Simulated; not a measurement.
# SrIn₂ seen along its three axes

SrIn₂ (space group P6₃/mmc, No. 194), a = 5.000 Å and c = 7.938 Å. This is the relaxed structure, by PBEsol.

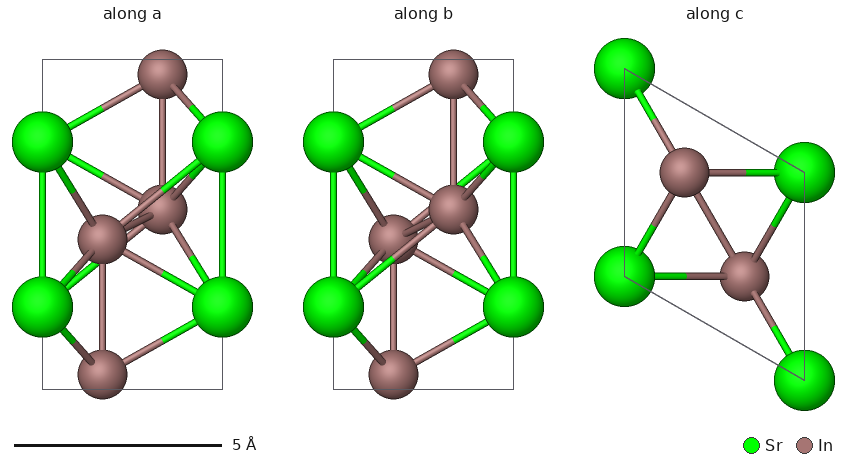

Down c the outline of the cell is a rhombus with angles of 60° and 120°, 5.00 Å on a side. The other two views show the cell's height c = 7.94 Å.

Atoms that lie behind one another merge in such a view: the 12 balls drawn show at 8 places down a, 8 places down b and 6 places down c.

Whether SrIn₂ takes this structure at room conditions isn't tested here.

The run (cell relaxation, PBEsol, SrIn2, 6 atoms, k-mesh 9×9×5, cutoff 420 eV) took 30 s on 4 threads of Arm Neoverse N1, shared host.
